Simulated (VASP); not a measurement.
# Nb₃Sb: electron bands

Nb₃Sb, cubic, space group Pm3̄n (No. 223); a = 5.401 Å. The bands below were taken from an r²SCAN calculation by VASP (6 × 6 × 6 k-points). Dots are the computed points. Zero is the Fermi level.

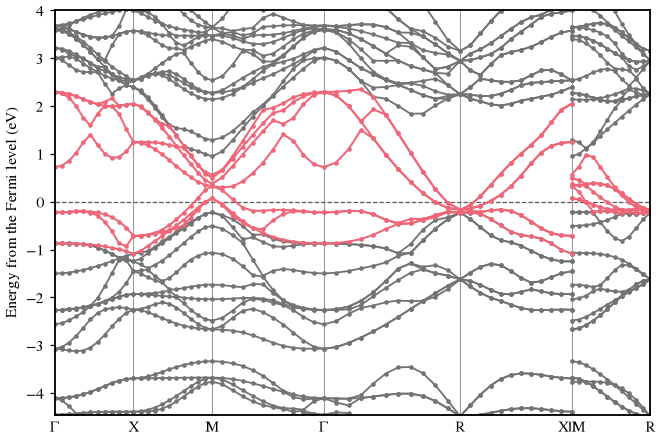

There is no gap: seven bands pass through the Fermi level on the path. The lowest of them runs from −1.08 eV at X to 0.07 eV at M. Another, higher up, runs from −0.93 eV between X and Γ (about 9 % of the way from X) to 0.07 eV at M. Spin–orbit coupling is left out; with Sb in the crystal it would split and shift some of these bands, gaps included.

Run time: 2.9 min on 8 MPI ranks of AMD EPYC 9R45 (Zen 5), shared host (VASP, SCF and bands, r2SCAN, Nb3Sb, 8 atoms, k-mesh 6×6×6, cutoff 400 eV).
